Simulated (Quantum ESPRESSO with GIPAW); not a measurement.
# Octahedral tilting in BaZrO3 seen by 91Zr: the anisotropy

Starting from the cubic perovskite, neighbouring octahedra are turned by θ about [001] in opposite senses, in all three directions (tilt system a⁰a⁰c⁻). The cell and the cations are held, so the in-plane bonds lengthen as 1/cos θ. GIPAW with PBEsol and plane-wave PAW files from pslibrary 1.0.0 recipes (Zr spn, Ba spn, O n), cutoffs 55 and 330 Ry, a 5×5×5 mesh in every shielding run (Quantum ESPRESSO with GIPAW, a patched development version), without spin-orbit coupling. The atoms are held where the series puts them. The cells were built for this series from an entry of the Crystallography Open Database for this compound, not from a prototype; it need not be the form that is stable at ambient conditions. σ∥ is along the axis of the site, [001].

One member of the series, BaZrO3 (I4/mcm) at 6 °, as used in the shielding run:

```xyz
10
Lattice="0.0000 4.1913 4.1913 4.1913 0.0000 4.1913 4.1913 4.1913 0.0000" Properties=species:S:1:pos:R:3 pbc="T T T"
Zr    0.0000    0.0000    0.0000
Zr    4.1913    4.1913    4.1913
Ba    2.0957    2.0957    2.0957
Ba    6.2870    6.2870    6.2870
O     2.0957    4.4116    4.1913
O     3.9711    2.0957    4.1913
O     4.1913    4.1913    2.0957
O     6.2870    3.9711    4.1913
O     4.4116    6.2870    4.1913
O     4.1913    4.1913    6.2870
```

```tsv
angle θ (°)	θ² (deg²)	mean bond at Zr (Å)	σ∥ − σ⊥ of Zr (ppm)
0	0.00	2.0957	0.00
1.5	2.25	2.0961	0.24
3	9.00	2.0976	0.86
4.5	20.25	2.1000	2.02
6	36.00	2.1034	3.85
7.5	56.25	2.1077	?
9	81.00	2.1131	9.76
10.5	110.25	2.1195	13.69
12	144.00	2.1269	18.00
```

**Task.** Fit σ∥ − σ⊥ of Zr against x, the square of the angle in deg²; judge whether a straight line is enough, and predict the withheld row (x = 56.25 deg²).

1. The 8 known rows give Σx = 402.75, Σy = 48.42, Σx² = 41244.1875 and Σxy = 5079.6675.

2. Slope b = (nΣxy − ΣxΣy)/(nΣx² − (Σx)²) = 0.12600 and intercept a = (Σy − bΣx)/n = -0.290872 ppm.

3. Residuals y − a − bx, in the order of the table: +0.29, +0.25, +0.02, -0.24, -0.40, -0.16, +0.09, +0.15 ppm; r.m.s. 0.23 ppm, R² = 0.999. They bend, and a quadratic term takes much of them away: y = -0.13284080 + 0.1130871 x + 9.54535e-5 x², r.m.s. 0.15 ppm.

4. At x = 56.25 deg², inside the fitted range, the line gives 6.80 ppm and the parabola 6.53 ppm.

5. The run gives 6.45 ppm. The line misses by +0.35 ppm, the parabola by +0.08 ppm; that is within twice the r.m.s. of the parabola. Verdict: a line is not enough; the parabola both fits and predicts better.

Between neighbouring rows of the full table the slope is +1.1 ppm for 10 deg² of θ² at the low end and +1.3 at the high end. Turning by −θ gives the same structure shifted by one cell, so a mean over an element is even in θ: hence the fit against θ². At x = 0 the site is cubic and the anisotropy vanishes, which a free intercept need not respect. The tensors are without the macroscopic shape term.

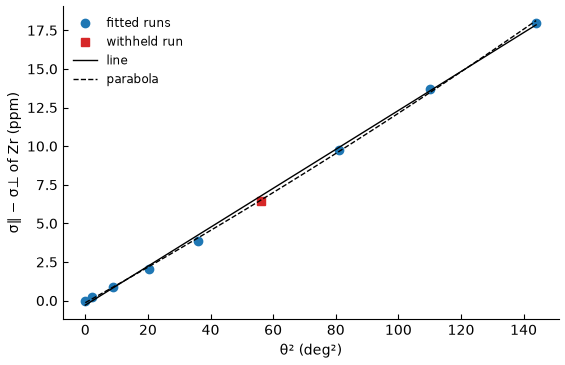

σ∥ − σ⊥ of Zr against θ².

Wall times in the study that this comes from, which may hold more runs than are used here (PBEsol, BaZrO3, 10 atoms, cutoff 55 Ry), on shared hosts:

| program | run | k-mesh | hardware | runs | wall time |
| --- | --- | --- | --- | --- | --- |
| Quantum ESPRESSO's pw.x | SCF | 4×4×4 | 4 MPI ranks of Arm Neoverse V1 | 5 | 55 s to 4 min each |
| Quantum ESPRESSO's pw.x | SCF | 5×5×5 | 4 MPI ranks of Arm Neoverse V1 | 5 | 2.7 to 4.9 min each |
| Quantum ESPRESSO's gipaw.x | NMR shieldings | 5×5×5 | 4 MPI ranks of Arm Neoverse V1 | 5 | 15 to 28 min each |
| Quantum ESPRESSO's pw.x | SCF | 4×4×4 | 4 MPI ranks of Arm Neoverse N1 | 4 | 2.9 to 6.8 min each |
| Quantum ESPRESSO's pw.x | SCF | 5×5×5 | 4 MPI ranks of Arm Neoverse N1 | 4 | 7.2 to 9.4 min each |
| Quantum ESPRESSO's gipaw.x | NMR shieldings | 5×5×5 | 4 MPI ranks of Arm Neoverse N1 | 4 | 43 to 46 min each |

Each time is that of one step. Some steps read the files of earlier runs, which need not all be listed here.

[Logs are printed without paths, hosts, clocks, repeated set-up lines and the standing remarks that a program may print on its own settings, such as how far it seeks lower states.]

[Hosts, paths, dates, database ids (printed as entryN), source tags and the programs' standing remarks are cut or masked in the printed files.]

[This study's Quantum ESPRESSO runs used a patched development version (8.0dev).]
